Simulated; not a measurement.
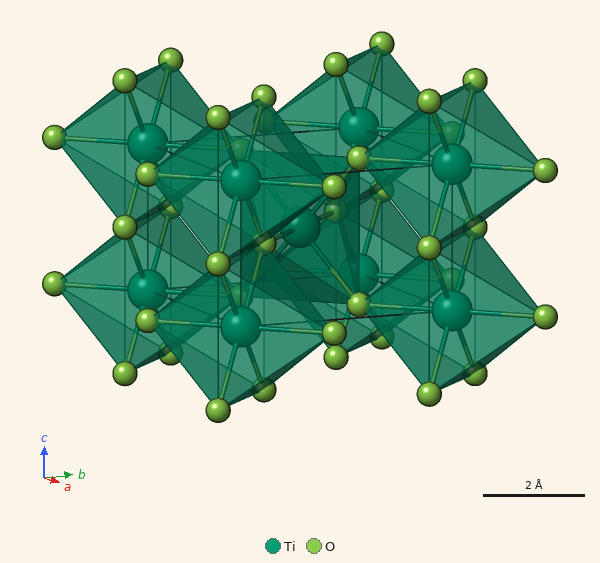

The structure as given in the input (polyhedral view of the cell of the calculation, seen slightly off an axis; polyhedra are completed across the faces of the cell).

## Single-point calculation, with input and output: TiO2

TiO2 (P4₂/mnm, 6 atoms in the cell), computed with DFT, r2SCAN+U, PAW, plane waves, scalar-relativistic, Ueff = 1.1 eV on Ti atom 1 d; Ueff = 1.1 eV on Ti atom 2 d, spin-polarised.

The structure derives from an entry of the Crystallography Open Database. It belongs to a series of runs on one base structure; here: whole orbital fillings typed (Ti1 1 up 1 down, Ti2 2 up 0 down), symmetry off, plain SCF. Figures and captions count atoms from 1; the log counts them from 0 in places.

### Output
```
Ti: projections on atomic orbitals take those of the free atom [Ne] 3s2 3p6 3d2 4s2, of charge +0.00 (hamiltonian.pseudopotentials.projection_atoms); the dataset's partial waves leave at most 4.1e-7 of an orbital's norm unspanned inside its sphere
O: projections on atomic orbitals take those of the free atom [He] 2s2 2p4, of charge +0.00 (hamiltonian.pseudopotentials.projection_atoms); the dataset's partial waves leave at most 1.9e-8 of an orbital's norm unspanned inside its sphere
Engine: dft, aarch64-unknown-linux-gnu
Pseudopotentials: kind: paw
Pseudopotential: Ti, paw, valence charge 12, recommended cutoff 500 eV (meta_gga), Ti.paw
Pseudopotential: O, paw, valence charge 6, recommended cutoff 500 eV (meta_gga), O.paw
Functional definition: r2SCAN
  parameter k0 = 0.174
  parameter k1 = 0.065
  parameter a1 = 4.9479
  exchange = r2scan_x(k0 = k0, k1 = k1, a1 = a1)
  correlation = r2scan_c
Crystal: 6 atoms, lattice volume = 62.449 Å³
Basis set: ecut = 500 eV, 1559 PW (Γ), exchange–correlation on 144×144×96 points (64 copies of the dense FFT grid, shifted against one another)
Bands: 31, of which v1, the nominal top of the filled ones, is band 24 counted from 1 (23 counted from 0)
Symmetry: 1 space group operations
k-points: 58 of 112 (time reversal used)
Non-local potential: Ti, projectors of the file, l = 0: 3, l = 1: 2, l = 2: 3, l = 3: 1
Non-local potential: O, projectors of the file, l = 0: 2, l = 1: 2, l = 2: 1
PAW form: soft (Blöchl's): semilocal exchange-correlation on the pseudo side does not see the compensation charge
PAW frozen core: Ti, regenerated for the run's functional (the file was generated under x = pbe(κ = 0.804, μ = 0.2195149727645171), c = pbe(β = 0.06672455060314922))
PAW frozen core: O, regenerated for the run's functional (the file was generated under x = pbe(κ = 0.804, μ = 0.2195149727645171), c = pbe(β = 0.06672455060314922))
PAW one-centre angular grid: Ti, 590 points (default); XC on 160 Gauss nodes
PAW one-centre angular grid: O, 302 points (default); XC on 160 Gauss nodes
Initial density: superposition of atomic densities (chi_scale 0.1, normalization cell, long waves kept (reshape's long-wave potential 0.00 eV rms))
Starting moments: Σ|m| = 2 μB on 2 of 6 sites
Initial wavefunctions: pseudopotential atomic-orbital guess
Functional: x = r2scan, c = r2scan; τ floored in thin density (d = 2e-4 eV/Å³)
SCF iter   1: F=-7288.174585 eV  HF=-7288.785077 eV  |F-HF|=6.10e-1  |Δ(HF+E_count)|=         —  Δρ=6.89e-2 (↑6.89e-2 ↓5.57e-2)  dr2=4.94e0  dr2_τ=2.51e-1  dr2_m=1.13e0  M=0.000 μB ∫|m|=0.562 μB  β_m=0.30  ethr=3.10e-3  ⟨swp⟩=5.9  Hψ=14698  notcnv=0
preconditioner: auto → Resta (q_TF=auto, 2.611 Å⁻¹)  ε∞=6.5  [insulator: Δε(μ)=2.171 eV  Ē_g=11.309 eV  σ=0.050 eV  W_gap=1.00  n_scr=18 (ndim 8)  ℏωp=26.6 eV  f_vac=0.000  D(μ)=0.00/eV (n_scr^D=0)  ε∞_Penn≈6.5]
spin=Collinear: Resta preconditioning applied to the charge; magnetization (m = ρ↑ − ρ↓) channel mixes plain (no charge-response kernel on spin).
SCF iter   2: F=-7290.379101 eV  HF=-7288.639953 eV  |F-HF|=1.74e0  |Δ(HF+E_count)|=   1.45e-1  Δρ=3.86e-2 (↑3.82e-2 ↓3.86e-2)  dr2=1.08e0  dr2_τ=3.60e-2  dr2_m=5.40e-1  M=0.000 μB ∫|m|=0.634 μB  β_m=0.30  ethr=3.10e-3  ⟨swp⟩=2.1  Hψ=7362  notcnv=0  defer=132  κ⁻¹=1.0e0(r=1)
SCF iter   3: F=-7290.633468 eV  HF=-7289.679955 eV  |F-HF|=9.54e-1  |Δ(HF+E_count)|=    1.04e0  Δρ=2.92e-2 (↑2.49e-2 ↓2.92e-2)  dr2=3.84e-1  dr2_τ=1.50e-2  dr2_m=2.86e-1  M=0.000 μB ∫|m|=0.557 μB  β_m=0.30  ethr=2.24e-3  ⟨swp⟩=2.0  Hψ=5855  notcnv=0  defer=132  κ⁻¹=1.4e-2(r=2)
SCF iter   4: F=-7290.719710 eV  HF=-7290.233487 eV  |F-HF|=4.86e-1  |Δ(HF+E_count)|=   5.54e-1  Δρ=1.90e-2 (↑1.90e-2 ↓1.57e-2)  dr2=1.75e-2  dr2_τ=3.89e-3  dr2_m=1.67e-1  M=0.000 μB ∫|m|=0.431 μB  β_m=0.30  ethr=8.01e-4  ⟨swp⟩=2.1  Hψ=6310  notcnv=0  defer=132  κ⁻¹=7.7e-4(r=3)
SCF iter   5: F=-7290.743477 eV  HF=-7290.486834 eV  |F-HF|=2.57e-1  |Δ(HF+E_count)|=   2.53e-1  Δρ=1.36e-2 (↑1.36e-2 ↓1.27e-2)  dr2=6.94e-3  dr2_τ=1.96e-3  dr2_m=9.52e-2  M=0.000 μB ∫|m|=0.361 μB  β_m=0.30  ethr=3.66e-5  ⟨swp⟩=2.1  Hψ=6654  notcnv=0  defer=132  κ⁻¹=4.0e-4(r=4)
SCF iter   6: F=-7290.754144 eV  HF=-7290.621908 eV  |F-HF|=1.32e-1  |Δ(HF+E_count)|=   1.35e-1  Δρ=1.04e-2 (↑9.26e-3 ↓1.04e-2)  dr2=1.53e-3  dr2_τ=1.02e-3  dr2_m=5.53e-2  M=0.000 μB ∫|m|=0.302 μB  β_m=0.30  ethr=1.45e-5  ⟨swp⟩=2.1  Hψ=7010  notcnv=0  defer=132  κ⁻¹=1.1e-5(r=5)
SCF iter   7: F=-7290.761600 eV  HF=-7290.690700 eV  |F-HF|=7.09e-2  |Δ(HF+E_count)|=   6.88e-2  Δρ=7.74e-3 (↑7.53e-3 ↓7.74e-3)  dr2=4.61e-4  dr2_τ=6.04e-4  dr2_m=3.31e-2  M=0.000 μB ∫|m|=0.251 μB  β_m=0.30  ethr=3.19e-6  ⟨swp⟩=1.9  Hψ=6606  notcnv=0  defer=131
Mixer restart at iter 7: flushing history
spin-set hold released at iteration 7 (site moments contracting): the magnetisation degrees of freedom join the quasi-Newton model from the next iteration; the mixer history was flushed
SCF iter   8: F=-7290.765604 eV  HF=-7290.727474 eV  |F-HF|=3.81e-2  |Δ(HF+E_count)|=   3.68e-2  Δρ=6.00e-3 (↑6.00e-3 ↓5.95e-3)  dr2=3.32e-4  dr2_τ=3.61e-4  dr2_m=2.02e-2  M=0.000 μB ∫|m|=0.210 μB  β_m=0.30  ethr=9.61e-7  ⟨swp⟩=2.0  Hψ=6440  notcnv=0  defer=130  κ⁻¹=1.0e0(r=1)
SCF iter   9: F=-7290.771862 eV  HF=-7290.770733 eV  |F-HF|=1.13e-3  |Δ(HF+E_count)|=   4.33e-2  Δρ=1.89e-3 (↑1.89e-3 ↓1.85e-3)  dr2=1.39e-4  dr2_τ=3.76e-5  dr2_m=1.91e-3  M=0.000 μB ∫|m|=0.084 μB  β_m=0.30  ethr=6.92e-7  ⟨swp⟩=3.0  Hψ=8552  notcnv=0  defer=130  κ⁻¹=8.8e-4(r=2)
SCF iter  10: F=-7290.772415 eV  HF=-7290.772041 eV  |F-HF|=3.73e-4  |Δ(HF+E_count)|=   1.31e-3  Δρ=1.05e-3 (↑1.05e-3 ↓1.03e-3)  dr2=1.84e-5  dr2_τ=1.62e-5  dr2_m=6.09e-4  M=0.000 μB ∫|m|=0.049 μB  β_m=0.30  ethr=2.90e-7  ⟨swp⟩=2.7  Hψ=7670  notcnv=0  defer=130  κ⁻¹=4.9e-4(r=3)
SCF iter  11: F=-7290.772670 eV  HF=-7290.772654 eV  |F-HF|=1.66e-5  |Δ(HF+E_count)|=   6.12e-4  Δρ=2.86e-4 (↑2.86e-4 ↓2.07e-4)  dr2=1.54e-5  dr2_τ=1.18e-6  dr2_m=2.47e-5  M=0.000 μB ∫|m|=0.010 μB  β_m=0.30  ethr=3.84e-8  ⟨swp⟩=3.0  Hψ=8158  notcnv=0  defer=132  κ⁻¹=2.7e-4(r=4)
SCF iter  12: F=-7290.772682 eV  HF=-7290.772673 eV  |F-HF|=8.30e-6  |Δ(HF+E_count)|=   1.95e-5  Δρ=1.81e-4 (↑1.81e-4 ↓1.28e-4)  dr2=6.18e-6  dr2_τ=4.11e-7  dr2_m=9.03e-6  M=0.000 μB ∫|m|=0.005 μB  β_m=0.30  ethr=3.21e-8  ⟨swp⟩=2.0  Hψ=5410  notcnv=0  defer=132  κ⁻¹=8.4e-5(r=5)
SCF iter  13: F=-7290.772686 eV  HF=-7290.772685 eV  |F-HF|=5.89e-7  |Δ(HF+E_count)|=   1.23e-5  Δρ=4.70e-5 (↑3.76e-5 ↓4.70e-5)  dr2=6.75e-7  dr2_τ=3.56e-8  dr2_m=6.86e-7  M=0.000 μB ∫|m|=0.001 μB  β_m=0.30  ethr=1.29e-8  ⟨swp⟩=2.0  Hψ=6067  notcnv=0  defer=132  κ⁻¹=5.3e-6(r=6)
SCF iter  14: F=-7290.772687 eV  HF=-7290.772686 eV  |F-HF|=1.03e-7  |Δ(HF+E_count)|=   9.61e-7  Δρ=1.71e-5 (↑1.14e-5 ↓1.71e-5)  dr2=9.08e-8  dr2_τ=6.01e-9  dr2_m=6.82e-8  M=0.000 μB ∫|m|=0.000 μB  β_m=0.30  ethr=2.08e-10  ⟨swp⟩=3.0  Hψ=13686  notcnv=0  κ⁻¹=8.2e-7(r=7)
iter 15 did not close the SCF: its close was put off for a magnetic moment that had not settled (scf_convergence_deferred on its scf_iter line)
SCF iter  15: F=-7290.772687 eV  HF=-7290.772687 eV  |F-HF|=2.24e-8  |Δ(HF+E_count)|=   1.29e-7  Δρ=6.51e-6 (↑5.62e-6 ↓6.51e-6)  dr2=1.52e-8  dr2_τ=1.20e-9  dr2_m=1.05e-8  M=0.000 μB ∫|m|=0.000 μB  β_m=0.30  ethr=1.89e-10  ⟨swp⟩=3.8  Hψ=10614  notcnv=0  κ⁻¹=1.0e-7(r=8)
iter 16 did not close the SCF: its close was put off for a magnetic moment that had not settled (scf_convergence_deferred on its scf_iter line)
SCF iter  16: F=-7290.772687 eV  HF=-7290.772687 eV  |F-HF|=2.41e-9  |Δ(HF+E_count)|=   2.87e-8  Δρ=2.57e-6 (↑2.16e-6 ↓2.57e-6)  dr2=2.01e-9  dr2_τ=1.57e-10  dr2_m=1.72e-9  M=0.000 μB ∫|m|=0.000 μB  β_m=0.30  ethr=3.16e-11  ⟨swp⟩=2.0  Hψ=11124  notcnv=0  κ⁻¹=8.2e-8(r=8)
iter 17 did not close the SCF: its close was put off for a magnetic moment that had not settled (scf_convergence_deferred on its scf_iter line)
SCF iter  17: F=-7290.772687 eV  HF=-7290.772687 eV  |F-HF|=5.23e-10  |Δ(HF+E_count)|=   2.62e-9  Δρ=1.48e-6 (↑1.12e-6 ↓1.48e-6)  dr2=6.92e-10  dr2_τ=3.57e-11  dr2_m=5.90e-10  M=0.000 μB ∫|m|=0.000 μB  β_m=0.30  ethr=4.19e-12  ⟨swp⟩=1.0  Hψ=9490  notcnv=0  κ⁻¹=2.3e-7(r=8)
iter 18 did not close the SCF: its close was put off for a magnetic moment that had not settled (scf_convergence_deferred on its scf_iter line)
SCF iter  18: F=-7290.772687 eV  HF=-7290.772687 eV  |F-HF|=7.00e-11  |Δ(HF+E_count)|=  8.67e-10  Δρ=4.24e-7 (↑4.24e-7 ↓3.83e-7)  dr2=7.47e-11  dr2_τ=4.60e-12  dr2_m=6.64e-11  M=0.000 μB ∫|m|=0.000 μB  β_m=0.30  ethr=1.44e-12  ⟨swp⟩=1.0  Hψ=10218  notcnv=0  κ⁻¹=1.7e-7(r=8)
SCF iter  19: F=-7290.772687 eV  HF=-7290.772687 eV  |F-HF|=2.36e-11  |Δ(HF+E_count)|=  9.37e-11  Δρ=2.82e-7 (↑2.82e-7 ↓2.54e-7)  dr2=2.32e-11  dr2_τ=1.51e-12  dr2_m=2.86e-11  M=0.000 μB ∫|m|=0.000 μB  ethr=1.00e-12  ⟨swp⟩=1.0  Hψ=7787  notcnv=0
WARN: the starting moments were not kept: the SCF closed with an absolute magnetisation of 6.9e-6 μB, where they sum to 2 μB in size (2 sites). That is at most 0.1 of that sum. Measured as dr2_m measures the in/out step, that magnetisation stands 1.1e-11 eV from none, at or under the dr2_threshold of 1.0e-7 eV: it is no larger than a step whose dr2_m would equal this threshold. The system may hold no moment; this SCF shows only that its start led to no more than that. To try another start: raise the starting moments (crystal.atoms[].spin, magnetization.per_species, magnetization.initial_magnetization, or on a non-collinear deck that types none of these the spinor_matrix: blocks that start its atoms; where the total moment is fixed, keep their sum and leave initial_magnetization as it is; typed ones take the place of any that the run laid by itself, positive ones on a crystal's lanthanoids without a Hubbard term where scf.initial_density.shell_occupations: [] is typed) or, if the notice of its spin-set hold's release reads "site moments contracting" or "site moments show no strong build", lengthen the hold (scf.mixing.spin_hold: { on: { confirm: 4 } }). Each may lead to a state that holds a moment. A second SCF, from the converged charge density, with the starting moments and any scf.initial_density.shell_occupations laid on it anew, would have followed, and was not run: the deck does not ask for one (magnetization.retry_lost_moments is false, the default). To let it run, set magnetization.retry_lost_moments: true and run the deck again, where that key's refused combinations let it; where memory then withholds it, that run's warning says so.
WARN: hamiltonian.hubbard: on 3 of 4 specified blocks the occupation matrix of this SCF's result fails the test of the specified filling. At site 0 ↑ (sites count from 0 in the list of atoms of the cell that this SCF solves) the least filled combination of the orbitals specified full has occupation 0.236, and the fullest combination of the orbitals specified empty has occupation 0.284; the filling counts as kept where the first is at least 0.75 and exceeds the second by more than 0.25. The same holds at site 0 ↓, site 1 ↑. The state of this SCF's result may not hold the specified filling, though these bounds can also misjudge a state that does. This warning does not say which state is lower in energy, or whether the specified filling is a self-consistent state at all; see hamiltonian.hubbard.sites[].starting_ns, Limitations, and scf.initial_density.shell_occupations in the input reference
SCF 1 converged in 19 iterations: F = -7290.772687 eV  dr2 = 2.32e-11
  greatest PAW one-centre occupation: 1.000 electrons in one spin orbital (limit 2), on the Ti atom at site 0 (counted from 0), in its partial waves of l = 0
```

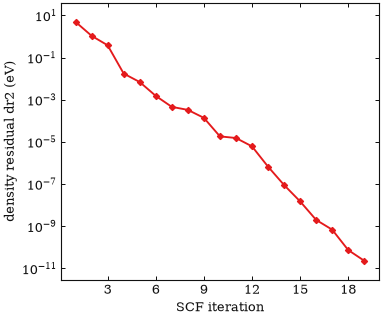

Convergence of the self-consistent field: density residual dr2 against the SCF iteration. The residual falls at every step.

```
this state was not tested for a lower state beside it, because the mixer in use, unlike msr1, does not test its closes by its own steps (another_mixer; see scf.mixing.algorithm and scf.lower_state_search)
SCF converged after 19 iterations
Magnetization: 0.0000 μB (24.0000 up, 24.0000 down)
Absolute magnetization: 0.0000 μB (∫|ρ↑−ρ↓|, with the PAW one-centre terms)
Spin contamination: 0.0000 ħ² per cell (⟨S²⟩ above its minimum at these occupations)
Per-site moments (μB) at R_I (Å): [(1.0620283428968845e-6, 0.8017288987919218), (-1.3670689687982707e-7, 0.8017288987919218), (7.117822632488445e-7, 0.8017288987919219), (-1.160395989358154e-6, 0.8017288987919218), (7.121429766567374e-7, 0.8017288987919218), (-1.1606974461740198e-6, 0.8017288987919218)]
Free energy (F): -7290.772687 eV
Harris-Foulkes:  -7290.772687 eV  (|F-HF|=2.36e-11)
Internal energy: -7290.772687 eV  (E = F + TS)
E sigma→0 (E₀):  -7290.772687 eV
Fermi energy:    10.074382 eV
--- Per-component energies (eV) ---
  E_band       = -441.311092
  E_kinetic    = 1251.523843
  E_local      = -3081.314628  (includes V_loc(G=0)·N_el)
  E_nonlocal   = 191.019880
  E_hartree    = 1170.758096
  E_xc         = -483.242751
  E_vxc        = -693.656956  (∫ρ·V_xc dr)
  E_hubbard    = 1.784813  (on-site DFT+U / exact-exchange correction)
  E_vhub       = 1.238163  (the Hubbard potential's part of the band-sum identity)
  E_paw        = -2746.992044  (= ΣΔE_a)
  E_vpaw       = -497.232633  (= ΣTr[D̂ρ^β])
  E_aug_tail   = 0.004738  (compensation charges beyond the density's cutoff)
  E_vtau       = 45.590145  (kinetic-family band-sum trace: ∫τ·v_τ [+ j·A + Jᵃ·Aᵃ] dr)
  E_ewald      = -3593.679957
  E_core_change = -0.634678  (= ΣΔE_core)
  E_smearing   = -0.000000  (= −TS)
  E_closure    = -0.000000  (closes the sum)
  Σ components = -7290.772687   (vs F -7290.772687, Δ=0.00e0)
--- Specified on-site occupations, and those of the state reported ---
  electrons in the specified blocks: 4.0000 specified, 4.2390 found
  site 1 (l=d) ↑: largest change of an orbital's occupation 0.8353; electrons 2.0000 specified, 1.0598 found; spectral distance 1.0333
  site 0 (l=d) ↓: largest change of an orbital's occupation 0.7684; electrons 1.0000 specified, 1.0598 found; spectral distance 0.7976
  site 0 (l=d) ↑: largest change of an orbital's occupation 0.7684; electrons 1.0000 specified, 1.0598 found; spectral distance 0.7976
  site 1 (l=d) ↓: largest change of an orbital's occupation 0.3062; electrons 0.0000 specified, 1.0598 found; spectral distance 0.4985
--- Forces (eV/Å), atoms counted from 1 ---
  atom   1  Ti    -0.00000000    -0.00000000    -0.00000000
  atom   2  Ti     0.00000000    -0.00000000     0.00000000
  atom   3  O     -0.13516190    -0.13516210    -0.00000000
  atom   4  O      0.13516253    -0.13516307    -0.00000000
  atom   5  O      0.13516190     0.13516210     0.00000000
  atom   6  O     -0.13516253     0.13516307     0.00000000
  max |Σ_I F_I| component: 1.32e-8 eV/Å
--- Stress (GPa, compression-positive) ---
        1.001985      -0.000004      -0.000000
       -0.000005       1.001998       0.000000
       -0.000000       0.000000       1.600054
  P = ⅓ Tr σ = 1.2013 GPa (12.013 kbar)
Occupation matrices written to [file]
```

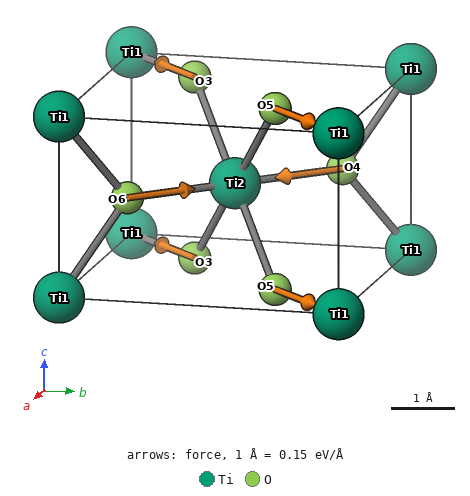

Forces on the atoms as orange arrows (ball-and-stick view of the cell of the calculation, seen slightly off an axis; atoms are numbered from 1 in the order of the input). The largest act on all 4 O atoms (0.19 eV/Å). The geometry is not a stationary point of this energy.

The run was set up as follows.

### Input
```yaml
crystal:
  lattice:
    - [4.594, 0.0, 0.0]
    - [0.0, 4.594, 0.0]
    - [0.0, 0.0, 2.959]
  atoms:
    - { symbol: Ti, position: [0.0, 0.0, 0.0], spin: 1.0 }
    - { symbol: Ti, position: [0.5, 0.5, 0.5], spin: 1.0 }
    - { symbol: O, position: [0.306, 0.306, 0.0] }
    - { symbol: O, position: [0.194, 0.806, 0.5] }
    - { symbol: O, position: [0.694, 0.694, 0.0] }
    - { symbol: O, position: [0.806, 0.194, 0.5] }
  symmetry: { detect: false, time_reversal: true }
magnetization:
  spin_polarized: true
hamiltonian:
  xc: r2scan
  pseudopotentials: { kind: paw }
  hubbard:
    sites:
      - { site: 0, l: d, u_eff: 1.1, starting_ns: [{ spin: up, occupation_matrix: s0up }, { spin: down, occupation_matrix: s0down }] }
      - { site: 1, l: d, u_eff: 1.1, starting_ns: [{ spin: up, occupation_matrix: s1up }, { spin: down, occupation_matrix: s1down }] }
    occupation_matrices:
      s0up:
        matrix:
          - [1.0e-06, 0.0, 0.0, 0.0, 0.0]
          - [0.0, 0.999999, 0.0, 0.0, 0.0]
          - [0.0, 0.0, 1.0e-06, 0.0, 0.0]
          - [0.0, 0.0, 0.0, 1.0e-06, 0.0]
          - [0.0, 0.0, 0.0, 0.0, 1.0e-06]
      s0down:
        matrix:
          - [1.0e-06, 0.0, 0.0, 0.0, 0.0]
          - [0.0, 0.999999, 0.0, 0.0, 0.0]
          - [0.0, 0.0, 1.0e-06, 0.0, 0.0]
          - [0.0, 0.0, 0.0, 1.0e-06, 0.0]
          - [0.0, 0.0, 0.0, 0.0, 1.0e-06]
      s1up:
        matrix:
          - [1.0e-06, 0.0, 0.0, 0.0, 0.0]
          - [0.0, 0.999999, 0.0, 0.0, 0.0]
          - [0.0, 0.0, 1.0e-06, 0.0, 0.0]
          - [0.0, 0.0, 0.0, 0.999999, 0.0]
          - [0.0, 0.0, 0.0, 0.0, 1.0e-06]
      s1down:
        matrix:
          - [1.0e-06, 0.0, 0.0, 0.0, 0.0]
          - [0.0, 1.0e-06, 0.0, 0.0, 0.0]
          - [0.0, 0.0, 1.0e-06, 0.0, 0.0]
          - [0.0, 0.0, 0.0, 1.0e-06, 0.0]
          - [0.0, 0.0, 0.0, 0.0, 1.0e-06]
basis:
  ecutwfc: 500
kpoints:
  mp_grid: { grid: [4, 4, 7] }
scf:
  occupations: { method: gaussian, width: 0.05 }
  lower_state_search: "off"
  max_iter: 200
output:
  forces: true
  stress: true
```

### Summary

- outcome: converged
- space group (tolerance 0.01 Å): P4₂/mnm (136)
- electrons treated: 48
- free energy: −7290.7727 eV
- Fermi energy: 10.074 eV
- net moment of the cell: 0.00 μB
- integrated absolute moment: 0.00 μB
- pressure: 1.20 GPa
- largest force (length of the vector): 0.191 eV/Å
- hardware: 2 threads of an Arm (aarch64) CPU, shared host
- wall time: 62 s (CPU time 2 min)
- peak memory: 0.65 GiB

### Notes

The program warns: some starting moments were not kept; the typed occupations were not kept; the state was not tested for a lower one.
